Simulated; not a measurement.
# V_Al-V_N (−1) in a 54-atom cell of AlN (F-43m)

Wanted: the geometry of V_Al-V_N at charge −1 in AlN (F-43m), and the states that it brings. We take a cell of 54 host atoms with 1 Al and 1 N taken out.

Program: an electronic-structure code. Level of theory: plane-wave PAW DFT, r2SCAN; relaxation and single points of a defect supercell at fixed charge in a uniform background. Results are calculated unless marked as measured.

## 1. The structure

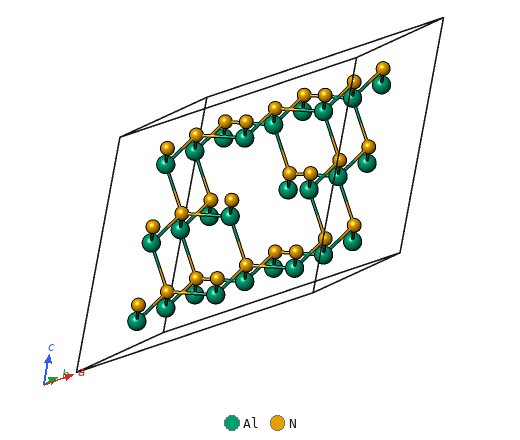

The cell as given, slightly off an axis (aluminium teal, nitrogen orange).

The cell holds 52 atoms: 26 Al and 26 N. Its edges and angles: a = 9.269 Å, b = 9.269 Å, c = 9.269 Å, α = 60.0°, β = 60.0°, γ = 60.0°. It derives from AlN (space group F-43m). Nearest the centre at fractional (0.375, 0.542, 0.708): Al29 at 2.38 Å, N33 at 2.38 Å, Al45 at 2.38 Å, N18 at 2.38 Å, Al25 at 2.38 Å, N34 at 2.38 Å, N28 at 3.23 Å, Al32 at 3.23 Å. The cell carries charge −1.

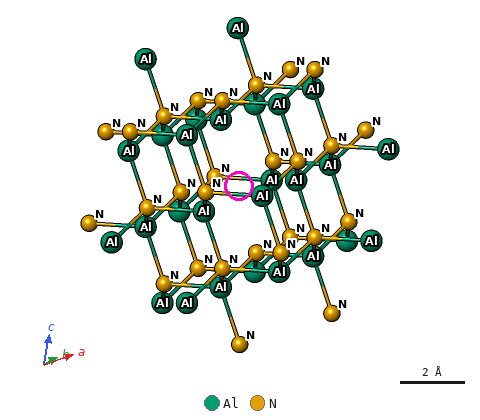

The atoms within 5 Å of the centre. A ring marks the centre wherever it is empty.

Structure file:

```xyz
52
Lattice="0.0000 6.5542 6.5542 6.5542 0.0000 6.5542 6.5542 6.5542 0.0000" Properties=species:S:1:pos:R:3 pbc="T T T"
Al    0.0000    0.0000    0.0000
N     1.0924    1.0924    1.0924
Al    2.1847    2.1847    0.0000
N     3.2771    3.2771    1.0924
Al    4.3695    4.3695    0.0000
N     5.4618    5.4618    1.0924
Al    2.1847    0.0000    2.1847
N     3.2771    1.0924    3.2771
Al    4.3695    2.1847    2.1847
N     5.4618    3.2771    3.2771
Al    6.5542    4.3695    2.1847
N     7.6466    5.4618    3.2771
Al    4.3695    0.0000    4.3695
N     5.4618    1.0924    5.4618
Al    6.5542    2.1847    4.3695
N     7.6466    3.2771    5.4618
Al    8.7389    4.3695    4.3695
N     9.8313    5.4618    5.4618
Al    0.0000    2.1847    2.1847
N     1.0924    3.2771    3.2771
Al    2.1847    4.3695    2.1847
N     3.2771    5.4618    3.2771
Al    4.3695    6.5542    2.1847
N     5.4618    7.6466    3.2771
Al    2.1847    2.1847    4.3695
N     3.2771    3.2771    5.4618
Al    4.3695    4.3695    4.3695
N     5.4618    5.4618    5.4618
Al    6.5542    6.5542    4.3695
Al    4.3695    2.1847    6.5542
N     5.4618    3.2771    7.6466
Al    6.5542    4.3695    6.5542
N     7.6466    5.4618    7.6466
N     9.8313    7.6466    7.6466
Al    0.0000    4.3695    4.3695
N     1.0924    5.4618    5.4618
Al    2.1847    6.5542    4.3695
N     3.2771    7.6466    5.4618
Al    4.3695    8.7389    4.3695
N     5.4618    9.8313    5.4618
Al    2.1847    4.3695    6.5542
N     3.2771    5.4618    7.6466
Al    4.3695    6.5542    6.5542
N     5.4618    7.6466    7.6466
Al    6.5542    8.7389    6.5542
N     7.6466    9.8313    7.6466
Al    4.3695    4.3695    8.7389
N     5.4618    5.4618    9.8313
Al    6.5542    6.5542    8.7389
N     7.6466    7.6466    9.8313
Al    8.7389    8.7389    8.7389
N     9.8313    9.8313    9.8313
```

Known beforehand: the electronic dielectric constant, 4.64, and the static one, 8.51, computed on the host (DFPT, PBEsol, on the r2SCAN cell), and a cell off the functional's own equilibrium shifts the ionic part.

The cell's shortest repeat is 9.3 Å.

The run is spin-polarised, with the moment locked to 1 μB.

## 2. Relaxation, r2SCAN

Each atom starts 0.05 Å or so off its site in a random direction: a symmetric start keeps its symmetry, and would miss off-centre moves and Jahn–Teller distortions. Forces are taken at one point at (¼, ¼, ¼). The cell holds 1 electron more than the neutral one, with a uniform background that keeps it neutral on the whole. The electron count is odd, so at least one spin is unpaired; this run locks the moment at 1 μB.

qm1_M1.relax/input.yaml reads:

```yaml
crystal:
  lattice:
    - [0.0, 2.18472995, 2.18472995]
    - [2.18472995, 0.0, 2.18472995]
    - [2.18472995, 2.18472995, 0.0]
  atoms:
    - { symbol: Al, position: [0.0, 0.0, 0.0] }
    - { symbol: "N", position: [0.25, 0.25, 0.25] }
  supercell: [3, 3, 3]
  defects: [{ vacancy: 34 }, { vacancy: 29 }]
total_charge: -1
basis:
  ecutwfc: 500
  xc_grid: 2
hamiltonian:
  xc: r2scan
  pseudopotentials: { kind: paw, paw: { folder: soft_1 } }
kpoints:
  mp_grid: { grid: [1, 1, 1], shift: [0.25, 0.25, 0.25] }
magnetization:
  spin_polarized: true
  initial_magnetization: 1
  spin_locking: { lock_magnetization: hard }
scf:
  occupations: { method: fixed }
  max_iter: 80
output:
  forces: true
  charged_corrections:
    epsilon: 4.64
    static_epsilon: 8.51
    defect_position: [0.375, 0.541667, 0.708333]
relax:
  f_tol: 0.02
  max_steps: 80
  random_displacement: { amplitude: 0.05, seed: 6715 }
checkpoint:
  write: "../qm1_M1.relax.run"
  compress: false
  write_wavefunctions: true
  write_every: 100000
```

Launch:

```sh
> dft run input.yaml --threads 4 --pin off --max-ram 7536MiB --backend cpu --events-out ev --progress --plain --runs-dir out
```

Numbers of over 12 decimals in the logs are rounded to 6 here.

Output:

```text
[... repeated set-up lines and file paths are left out, and long positions are rounded to six places ...]
Warning: This run holds its total moment fixed (magnetization.spin_locking.lock_magnetization: hard) and mixes its density by anderson or broyden (scf.mixing.algorithm, typed or taken by auto). [...]
Engine: dft, aarch64-unknown-linux-gnu
Pseudopotentials: kind: paw
Pseudopotential: Al, paw, valence charge 3, recommended cutoff 500 eV (meta_gga), soft_1/Al.paw
Pseudopotential: N, paw, valence charge 5, recommended cutoff 500 eV (meta_gga), soft_1/N.paw
Functional definition: r2SCAN
  parameter k0 = 0.174
  parameter k1 = 0.065
  parameter a1 = 4.9479
  exchange = r2scan_x(k0 = k0, k1 = k1, a1 = a1)
  correlation = r2scan_c
Crystal: 52 atoms, lattice volume = 563.102 Å³
Basis set: ecut = 500 eV, 14331 PW (Γ), exchange–correlation on 144×144×144 points (8 copies of the dense FFT grid, shifted against one another)
Bands: 157, of which v1, the nominal top of the filled ones, is band 105 counted from 1 (104 counted from 0)
Symmetry: 1 space group operations
k-points: 1
Non-local potential: Al, projectors of the file, l = 0: 2, l = 1: 2, l = 2: 1
Non-local potential: N, projectors of the file, l = 0: 2, l = 1: 2, l = 2: 1
PAW form: soft (Blöchl's): semilocal exchange-correlation on the pseudo side does not see the compensation charge
PAW frozen core: Al, regenerated for the run's functional (the file was generated under x = pbe(κ = 0.804, μ = 0.219515), c = pbe(β = 0.066725))
PAW frozen core: N, regenerated for the run's functional (the file was generated under x = pbe(κ = 0.804, μ = 0.219515), c = pbe(β = 0.066725))
PAW one-centre angular grid: Al, 302 points (default); XC on 160 Gauss nodes
PAW one-centre angular grid: N, 302 points (default); XC on 160 Gauss nodes
Initial density: superposition of atomic densities (chi_scale 0.1, normalization cell, long waves kept (reshape's long-wave potential 0.14 eV rms))
Starting moments: Σ|m| = 1 μB on 52 of 52 sites
Initial wavefunctions: pseudopotential atomic-orbital guess
Functional: x = r2scan, c = r2scan; τ floored in thin density (d = 2e-4 eV/Å³)
SCF iter   1: F=—  HF=-24143.913711 eV  |F-HF|=—  |Δ(HF+E_count)|=         —  Δρ=6.50e-2 (↑6.39e-2 ↓6.50e-2)  dr2=1.21e2  dr2_τ=3.46e0  dr2_m=6.48e-2  M=1.000 μB ∫|m|=1.009 μB  β_m=1.20  ethr=3.10e-3  ⟨swp⟩=5.0  Hψ=1036  notcnv=0  defer=100
preconditioner: auto → Resta (q_TF=auto, 2.313 Å⁻¹)  ε∞=3.3  [insulator: Δε(μ)=1.053 eV  Ē_g=14.920 eV  n_scr=112 (ndim 8)  ℏωp=22.6 eV  f_vac=0.000  ε∞_Penn≈3.3]
spin=Collinear: Resta preconditioning applied to the charge; magnetization (m = ρ↑ − ρ↓) channel mixes plain (no charge-response kernel on spin).
SCF iter   2: F=—  HF=-24121.268861 eV  |F-HF|=—  |Δ(HF+E_count)|=    2.26e1  Δρ=3.36e-2 (↑3.36e-2 ↓3.32e-2)  dr2=3.19e1  dr2_τ=2.74e-1  dr2_m=1.04e-2  M=1.000 μB ∫|m|=1.082 μB  β_m=1.20  ethr=3.10e-3  ⟨swp⟩=3.0  Hψ=555  notcnv=0  defer=100  κ⁻¹=1.0e0(r=1)
SCF iter   3: F=—  HF=-24118.479715 eV  |F-HF|=—  |Δ(HF+E_count)|=    2.79e0  Δρ=2.11e-2 (↑1.74e-2 ↓2.11e-2)  dr2=5.77e0  dr2_τ=5.64e-2  dr2_m=1.52e-1  M=1.000 μB ∫|m|=1.217 μB  β_m=1.20  ethr=3.10e-3  ⟨swp⟩=3.0  Hψ=499  notcnv=0  defer=100  κ⁻¹=7.5e-2(r=2)
SCF iter   4: F=—  HF=-24119.024378 eV  |F-HF|=—  |Δ(HF+E_count)|=   5.45e-1  Δρ=1.40e-2 (↑1.34e-2 ↓1.40e-2)  dr2=2.95e0  dr2_τ=2.91e-2  dr2_m=7.85e-3  M=1.000 μB ∫|m|=1.211 μB  β_m=1.20  ethr=2.76e-3  ⟨swp⟩=2.0  Hψ=441  notcnv=0  defer=100  κ⁻¹=1.4e-2(r=3)
SCF iter   5: F=—  HF=-24119.138525 eV  |F-HF|=—  |Δ(HF+E_count)|=   1.14e-1  Δρ=6.04e-3 (↑6.04e-3 ↓5.82e-3)  dr2=5.15e-1  dr2_τ=7.17e-3  dr2_m=4.42e-3  M=1.000 μB ∫|m|=1.223 μB  β_m=1.20  ethr=1.41e-3  ⟨swp⟩=2.0  Hψ=444  notcnv=0  defer=99  κ⁻¹=2.7e-3(r=4)
SCF iter   6: F=—  HF=-24119.227339 eV  |F-HF|=—  |Δ(HF+E_count)|=   8.88e-2  Δρ=6.45e-3 (↑1.74e-3 ↓6.45e-3)  dr2=4.12e-1  dr2_τ=5.67e-3  dr2_m=4.93e-2  M=1.000 μB ∫|m|=1.210 μB  β_m=1.20  ethr=2.46e-4  ⟨swp⟩=2.5  Hψ=443  notcnv=0  defer=101  κ⁻¹=1.4e-3(r=5)
SCF iter   7: F=—  HF=-24119.239446 eV  |F-HF|=—  |Δ(HF+E_count)|=   1.21e-2  Δρ=7.43e-3 (↑1.65e-3 ↓7.43e-3)  dr2=5.82e-1  dr2_τ=6.56e-3  dr2_m=6.25e-2  M=1.000 μB ∫|m|=1.220 μB  β_m=1.20  ethr=1.97e-4  ⟨swp⟩=1.5  Hψ=221  notcnv=0  defer=99  κ⁻¹=1.1e-4(r=6)
SCF iter   8: F=—  HF=-24119.239007 eV  |F-HF|=—  |Δ(HF+E_count)|=   4.39e-4  Δρ=8.54e-3 (↑1.45e-3 ↓8.54e-3)  dr2=7.21e-1  dr2_τ=9.53e-3  dr2_m=8.88e-2  M=1.000 μB ∫|m|=1.226 μB  β_m=1.20  ethr=1.97e-4  ⟨swp⟩=2.0  Hψ=383  notcnv=0  defer=98  κ⁻¹=7.0e-5(r=7)
SCF iter   9: F=—  HF=-24119.234703 eV  |F-HF|=—  |Δ(HF+E_count)|=   4.30e-3  Δρ=5.67e-3 (↑1.35e-3 ↓5.67e-3)  dr2=3.29e-1  dr2_τ=4.08e-3  dr2_m=3.74e-2  M=1.000 μB ∫|m|=1.210 μB  β_m=1.20  ethr=1.97e-4  ⟨swp⟩=2.0  Hψ=439  notcnv=0  defer=94  κ⁻¹=2.1e-5(r=8)
SCF iter  10: F=—  HF=-24119.234899 eV  |F-HF|=—  |Δ(HF+E_count)|=   1.96e-4  Δρ=1.20e-3 (↑7.06e-4 ↓1.20e-3)  dr2=1.89e-2  dr2_τ=2.72e-4  dr2_m=1.45e-3  M=1.000 μB ∫|m|=1.199 μB  β_m=1.20  ethr=1.57e-4  ⟨swp⟩=3.0  Hψ=448  notcnv=0  defer=101  κ⁻¹=1.5e-5(r=8)
SCF iter  11: F=—  HF=-24119.235705 eV  |F-HF|=—  |Δ(HF+E_count)|=   8.06e-4  Δρ=5.08e-4 (↑4.31e-4 ↓5.08e-4)  dr2=3.82e-3  dr2_τ=4.83e-5  dr2_m=1.12e-4  M=1.000 μB ∫|m|=1.195 μB  β_m=1.20  ethr=9.04e-6  ⟨swp⟩=2.0  Hψ=442  notcnv=0  defer=101  κ⁻¹=1.3e-4(r=8)
SCF iter  12: F=—  HF=-24119.236067 eV  |F-HF|=—  |Δ(HF+E_count)|=   3.61e-4  Δρ=1.97e-4 (↑1.66e-4 ↓1.97e-4)  dr2=5.18e-4  dr2_τ=6.50e-6  dr2_m=1.66e-5  M=1.000 μB ∫|m|=1.196 μB  β_m=1.20  ethr=1.83e-6  ⟨swp⟩=2.0  Hψ=387  notcnv=0  defer=101  κ⁻¹=1.4e-4(r=8)
SCF iter  13: F=—  HF=-24119.236215 eV  |F-HF|=—  |Δ(HF+E_count)|=   1.48e-4  Δρ=8.52e-5 (↑6.86e-5 ↓8.52e-5)  dr2=1.02e-4  dr2_τ=1.15e-6  dr2_m=3.78e-6  M=1.000 μB ∫|m|=1.196 μB  β_m=1.20  ethr=2.48e-7  ⟨swp⟩=2.0  Hψ=381  notcnv=0  defer=101  κ⁻¹=4.0e-5(r=8)
SCF iter  14: F=—  HF=-24119.236245 eV  |F-HF|=—  |Δ(HF+E_count)|=   2.99e-5  Δρ=3.31e-5 (↑3.21e-5 ↓3.31e-5)  dr2=1.87e-5  dr2_τ=2.17e-7  dr2_m=2.96e-7  M=1.000 μB ∫|m|=1.195 μB  β_m=1.20  ethr=4.87e-8  ⟨swp⟩=2.0  Hψ=383  notcnv=0  defer=101  κ⁻¹=1.5e-5(r=8)
SCF iter  15: F=—  HF=-24119.236252 eV  |F-HF|=—  |Δ(HF+E_count)|=   6.66e-6  Δρ=1.86e-5 (↑1.52e-5 ↓1.86e-5)  dr2=4.70e-6  dr2_τ=6.71e-8  dr2_m=1.84e-7  M=1.000 μB ∫|m|=1.195 μB  β_m=1.20  ethr=4.78e-9  ⟨swp⟩=4.0  Hψ=734  notcnv=0  κ⁻¹=4.3e-6(r=8)
SCF iter  16: F=-24119.236253 eV  HF=-24119.236253 eV  |F-HF|=2.61e-7  |Δ(HF+E_count)|=   1.47e-6  Δρ=7.73e-6 (↑7.57e-6 ↓7.73e-6)  dr2=6.47e-7  dr2_τ=1.10e-8  dr2_m=1.75e-8  M=1.000 μB ∫|m|=1.195 μB  ethr=2.25e-9  ⟨swp⟩=3.0  Hψ=694  notcnv=0
[...]
SCF iter   5: F=—  HF=-24121.773079 eV  |F-HF|=—  |Δ(HF+E_count)|=   1.32e-4  Δρ=2.68e-4 (↑1.28e-4 ↓2.68e-4)  dr2=6.41e-4  dr2_τ=1.63e-5  dr2_m=9.67e-5  M=1.000 μB ∫|m|=1.195 μB  β_m=1.20  ethr=5.40e-7  ⟨swp⟩=2.0  Hψ=402  notcnv=0  defer=94  κ⁻¹=4.2e-3(r=4)
SCF iter   6: F=—  HF=-24121.773131 eV  |F-HF|=—  |Δ(HF+E_count)|=   5.13e-5  Δρ=1.37e-4 (↑5.49e-5 ↓1.37e-4)  dr2=1.84e-4  dr2_τ=3.30e-6  dr2_m=2.22e-5  M=1.000 μB ∫|m|=1.195 μB  β_m=1.20  ethr=3.07e-7  ⟨swp⟩=2.0  Hψ=402  notcnv=0  defer=94  κ⁻¹=3.0e-3(r=5)
SCF iter   7: F=—  HF=-24121.773143 eV  |F-HF|=—  |Δ(HF+E_count)|=   1.18e-5  Δρ=3.28e-5 (↑3.28e-5 ↓3.01e-5)  dr2=1.56e-5  dr2_τ=1.30e-7  dr2_m=1.61e-7  M=1.000 μB ∫|m|=1.196 μB  β_m=1.20  ethr=8.82e-8  ⟨swp⟩=2.0  Hψ=401  notcnv=0  defer=94  κ⁻¹=1.1e-3(r=6)
SCF iter   8: F=—  HF=-24121.772911 eV  |F-HF|=—  |Δ(HF+E_count)|=   2.31e-4  Δρ=1.51e-5 (↑1.32e-5 ↓1.51e-5)  dr2=2.95e-6  dr2_τ=2.98e-8  dr2_m=3.58e-8  M=1.000 μB ∫|m|=1.196 μB  β_m=1.20  ethr=7.45e-9  ⟨swp⟩=2.5  Hψ=401  notcnv=0  defer=94  κ⁻¹=1.6e-4(r=7)
SCF iter   9: F=—  HF=-24121.772912 eV  |F-HF|=—  |Δ(HF+E_count)|=   9.42e-7  Δρ=4.52e-6 (↑4.52e-6 ↓4.31e-6)  dr2=2.62e-7  dr2_τ=4.15e-9  dr2_m=5.24e-9  M=1.000 μB ∫|m|=1.196 μB  β_m=1.20  ethr=1.41e-9  ⟨swp⟩=2.0  Hψ=382  notcnv=0  defer=94  κ⁻¹=2.9e-5(r=8)
SCF iter  10: F=-24121.772913 eV  HF=-24121.772913 eV  |F-HF|=4.64e-8  |Δ(HF+E_count)|=   1.55e-7  Δρ=2.36e-6 (↑2.27e-6 ↓2.36e-6)  dr2=7.04e-8  dr2_τ=8.74e-10  dr2_m=4.34e-10  M=1.000 μB ∫|m|=1.196 μB  ethr=4.78e-11  ⟨swp⟩=4.0  Hψ=746  notcnv=0
SCF 12 converged in 10 iterations: F = -24121.772913 eV  dr2 = 7.04e-8
relax step  12: F+E_penalty+E_count = -24121.77291261 eV  Δ(F+E_penalty+E_count) = -3.298e-3 eV  max|allowed force component| = 1.674e-2 eV/Å  Δτ_max = 0.0102 Å  (10 SCF iters, accepted)
NSCF: frozen V_eff on 1 k-points
the band table was solved once a step of the walk had ended and its energy, with any forces and stress, was formed, with the checks that follow a solve (1896 applications of the Hamiltonian). They found nothing against the state; [...]
iter 1 solved again at ethr=3.37e-11 eV; its pass at ethr=3.10e-3 eV (dr2=7.05e-8 eV) is discarded
SCF iter   1: F=—  HF=-24121.772913 eV  |F-HF|=—  |Δ(HF+E_count)|=         —  Δρ=2.36e-6 (↑2.27e-6 ↓2.36e-6)  dr2=7.04e-8  dr2_τ=8.72e-10  dr2_m=4.32e-10  M=1.000 μB ∫|m|=1.196 μB  β_m=1.20  ethr=3.37e-11  ⟨swp⟩=1.0  Hψ=876  notcnv=0
SCF iter   2: F=-24121.772913 eV  HF=-24121.772913 eV  |F-HF|=2.86e-8  |Δ(HF+E_count)|=   2.42e-8  Δρ=1.74e-6 (↑1.70e-6 ↓1.74e-6)  dr2=4.10e-8  dr2_τ=4.26e-10  dr2_m=6.46e-11  M=1.000 μB ∫|m|=1.196 μB  ethr=3.37e-11  ⟨swp⟩=3.0  Hψ=613  notcnv=0
SCF 13 converged in 2 iterations: F = -24121.772913 eV  dr2 = 4.10e-8
NSCF: frozen V_eff on 1 k-points
the band table was solved once a step of the walk had ended and its energy, with any forces and stress, was formed, with the checks that follow a solve (1274 applications of the Hamiltonian). They found nothing against the state; [...]
SCF converged after 2 iterations
Stability not checked: this state was not tested for a lower state beside it, because the mixer in use, unlike msr1, does not test its closes by its own steps (another_mixer; see scf.mixing.algorithm and scf.lower_state_search)
Magnetization: 1.0000 μB (105.0000 up, 104.0000 down)
Absolute magnetization: 1.1981 μB (∫|ρ↑−ρ↓|, with the PAW one-centre terms)
Spin contamination: 0.0120 ħ² per cell (⟨S²⟩ above its minimum at these occupations)
Per-site moments (μB) at R_I (Å): [(1.4537321191141868e-5, 0.778184), (4.755586154610535e-5, 0.779495), (1.3600020709755376e-5, 0.777964), [... 49 left out ...]
Free energy (F): -24121.772913 eV
Harris-Foulkes:  -24121.772913 eV  (|F-HF|=2.86e-8)
Internal energy: -24121.772913 eV  (E = F + TS)
E sigma→0 (E₀):  -24121.772913 eV
Fermi energy:    7.752053 (↑ 7.556238, ↓ 7.752053) eV
--- Per-component energies (eV) ---
  E_band       = 221.324477
  E_kinetic    = 4108.455845
  E_local      = -5927.268918  (includes V_loc(G=0)·N_el)
  E_nonlocal   = 1136.709761
  E_hartree    = 2224.416428
  E_xc         = -2506.248234
  E_vxc        = -3068.539620  (∫ρ·V_xc dr)
  E_paw        = -15730.579510  (= ΣΔE_a)
  E_vpaw       = -640.797222  (= ΣTr[D̂ρ^β])
  E_aug_tail   = -0.000158  (compensation charges beyond the density's cutoff)
  E_vtau       = 163.932680  (kinetic-family band-sum trace: ∫τ·v_τ [+ j·A + Jᵃ·Aᵃ] dr)
  E_ewald      = -7424.926632
  E_core_change = -2.331495  (= ΣΔE_core)
  E_smearing   = -0.000000  (= −TS)
  E_closure    = -0.000000  (closes the sum)
  E_deformation_potential = -16.560976  (in the stress; not in F)
  Σ components = -24121.772913   (vs F -24121.772913, Δ=0.00e0)
--- Forces (eV/Å), atoms counted from 1 ---
  atom   1  Al     0.00769522    -0.00025151     0.00044515
  atom   2  N      0.00112415    -0.00158866    -0.00182911
  [... 10 atoms left out ...]
  atom  13  Al    -0.00073292    -0.00627083    -0.00020256
  [... 4 atoms left out ...]
  atom  18  N     -0.00707558     0.00467643     0.00621822
  [... 6 atoms left out ...]
  atom  25  Al    -0.00063121    -0.00025058    -0.00320416
  [... 3 atoms left out ...]
  atom  29  Al    -0.00221840     0.00287241    -0.00474248
  atom  30  Al     0.00330517     0.00146328    -0.00441949
  [... 2 atoms left out ...]
  atom  33  N     -0.00636315     0.00220270    -0.00139978
  atom  34  N     -0.00260015     0.00043917     0.00119654
  [... 10 atoms left out ...]
  atom  45  Al    -0.00447412     0.00359193     0.00069340
  [... 3 atoms left out ...]
  atom  49  Al    -0.01104999     0.01369231     0.00709227
  [... 1 atom left out ...]
  atom  51  Al    -0.00116624     0.00858035     0.01177197
  [... 1 atom left out ...]
  max |Σ_I F_I| component: 4.11e-3 eV/Å
--- Charged-cell corrections in eV (Makov–Payne, q = -1.000 e, ε = 8.510) ---
  F (periodic)     = -24121.772913  (uncorrected; the corrections below are reported, never added to it)
  E_corr1          = +0.295917  (monopole, q²α_M/2εL)
  F Makov-Payne    = -24121.476996  (F + E_corr1; no measured alignment; for a localised charge, not one spread in a band: unchecked)
  no potential alignment in this run, which stands beside a crystal: run the host's input off dft write-host-input, and read the two finished runs by dft place-levels (neither reads a slab, a wire or a sheet, whose cell leaves a vacuum)
--- Band table (eV) ---
  k-point 0 ↑: bands = ["-9.3949", "-8.6852", "-8.3201", "-8.2972", [... 149 left out ...] "17.4808", "17.5108", "17.9061", "18.0212"]
  k-point 0 ↓: bands = ["-9.3688", "-8.6558", "-8.2975", "-8.2726", [... 149 left out ...] "17.5074", "17.5324", "17.9315", "18.0367"]
--- Relaxed structure (12 steps of the walk, 9 accepted, 0 SCFs on fresh bases) ---
  F+E_penalty+E_count = -24121.77291261 eV   max|allowed force component| = 1.674e-2 eV/Å
  atoms:
    - { symbol: Al, position: [0.000845, -0.000814, -0.000713] }
    - { symbol: N, position: [0.084021, 0.083215, 0.083349] }
    [... 10 atoms left out ...]
    - { symbol: Al, position: [0.002736, 0.666068, 0.000668] }
    [... 4 atoms left out ...]
    - { symbol: N, position: [0.053597, 0.760894, 0.759176] }
    [... 6 atoms left out ...]
    - { symbol: Al, position: [0.337551, 0.333297, -0.006013] }
    [... 3 atoms left out ...]
    - { symbol: Al, position: [0.336556, 0.333799, 0.668515] }
    - { symbol: Al, position: [0.335398, 0.669257, -0.006511] }
    [... 2 atoms left out ...]
    - { symbol: N, position: [0.422989, 0.758137, 0.393706] }
    - { symbol: N, position: [0.422326, 0.757953, 0.757265] }
    [... 10 atoms left out ...]
    - { symbol: Al, position: [0.659456, 0.334494, 0.670160] }
    [... 3 atoms left out ...]
    - { symbol: Al, position: [0.662387, 0.667388, 0.337627] }
    [... 1 atom left out ...]
    - { symbol: Al, position: [0.658738, 0.669448, 0.668444] }
    [... 1 atom left out ...]
```

It took 4.6 min on 4 threads of Arm Neoverse V1, shared host; peak memory 1.7 GiB.

[end of part 1 of 2]

[Logs are printed without paths, hosts, clocks, repeated set-up lines and the standing remarks that a program may print on its own settings, such as how far it seeks lower states.]

[Hosts, paths, dates, database ids (printed as entryN), source tags and the programs' standing remarks are cut or masked in the printed files.]

[A defect's name tells the site on which it was built; relaxed atoms can leave that site.]

[For some hosts the program warned that the k-mesh of the response run may be too coarse for force constants and the static dielectric constant; such warnings are not shown here.]
